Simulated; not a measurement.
# Bilayer TiTe₂ as photoemission might map it

Two sheets of TiTe₂, cut from the crystal (space group P3̄m1), with relaxed atoms (a = 3.571 Å in the plane). On the left, the states along lines of the zone; on the right, cuts at fixed wave vector, each scaled to its own maximum. Computed with LDA (a plane-wave cutoff of 420 eV and 12 × 12 × 1 k-points). Zero is the Fermi level.

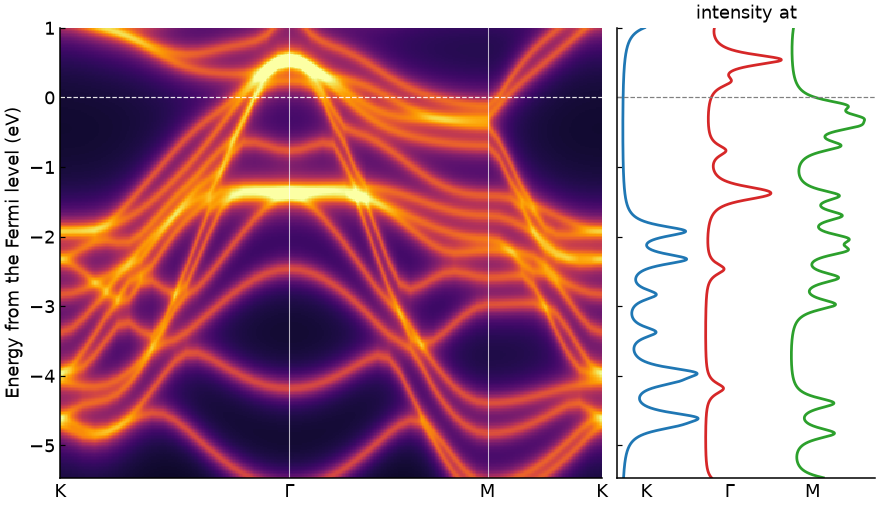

Bands cross the Fermi level on this path, so the sheet is a metal in this calculation. The curve at K has its uppermost filled peaks at −1.93 and −2.32 eV.

For this picture levels are drawn 200 meV wide (full width at half height), and joined by number between the computed points, so a crossing can look like a narrow gap; bright means much weight. The map holds no matrix elements and no lifetime beyond the drawn width, so a measured spectrum would differ in brightness. Photoemission itself sees only the part below zero. Counted by oxidation states this would be a semiconductor: LDA makes gaps too small and may have closed this one, or nearly so. Spin–orbit coupling is left out; with Te it would split and shift some states.

Cost of the run (SCF, states at listed k-points, fields at the nuclei and DOS, LDA, TiTe2, 6 atoms, k-mesh 12×12×1, cutoff 420 eV): 12 s of wall time on 4 threads of Arm Neoverse V1, shared host.
